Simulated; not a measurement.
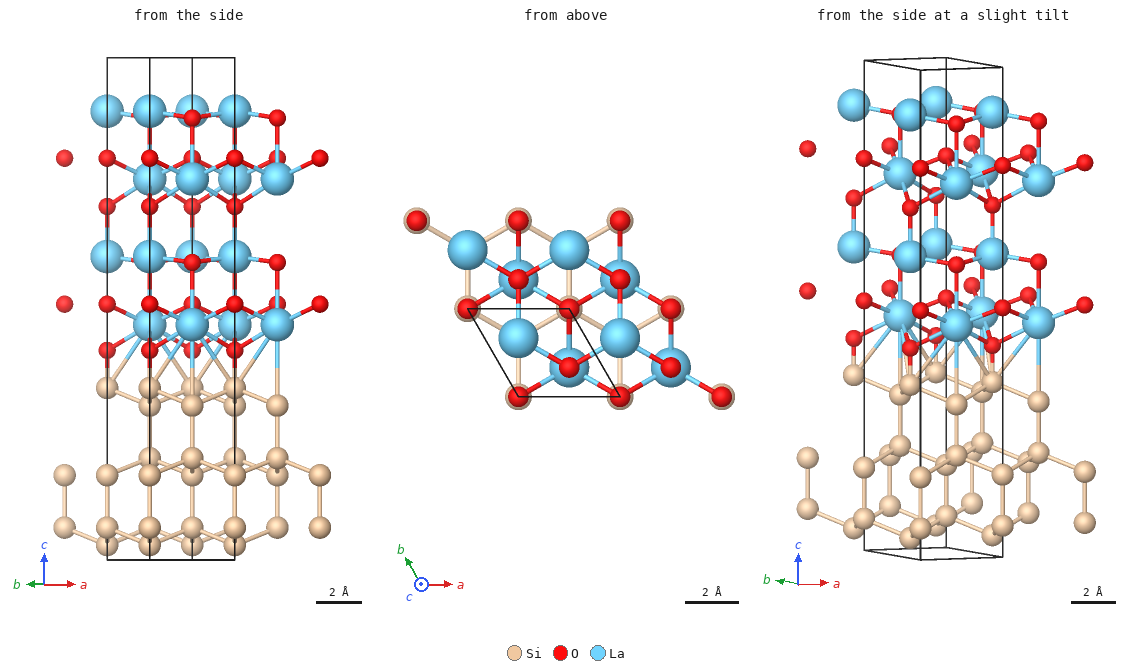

A ball-and-stick picture of a periodic stack of two materials, seen from the side, from above and from the side at a slight tilt; the box is the simulation cell in a reduced setting, and 2×2 cells are drawn in the plane (a layer on the cell's face shows at both ends).

Identify both sides of the interface and their planes.

Si (1 1 1) (Fd-3m, 6 atoms) and La2O3 (0 0 1) (P-3m1, 10 atoms).

Give the in-plane cell and the period of the stack.

The in-plane vectors are 3.85 and 3.85 Å long, those of Si, to which La2O3 is strained; the stack repeats after 22.7 Å.

The atoms and the stacking vector were relaxed with DFT r2SCAN, scalar-relativistic, plane waves, PAW, the in-plane cell held. The two parents, named as they started, are listed structures, not always the stable forms, and thin layers can change their stacking on relaxation.

Run time: the r2SCAN cell relaxation behind this (16 atoms in its input) took 5.1 min of wall time on 8 threads of Intel Xeon at 2.7 GHz, with a peak memory of 2 GiB. The host was shared, so the time is rough. The program was a development build.
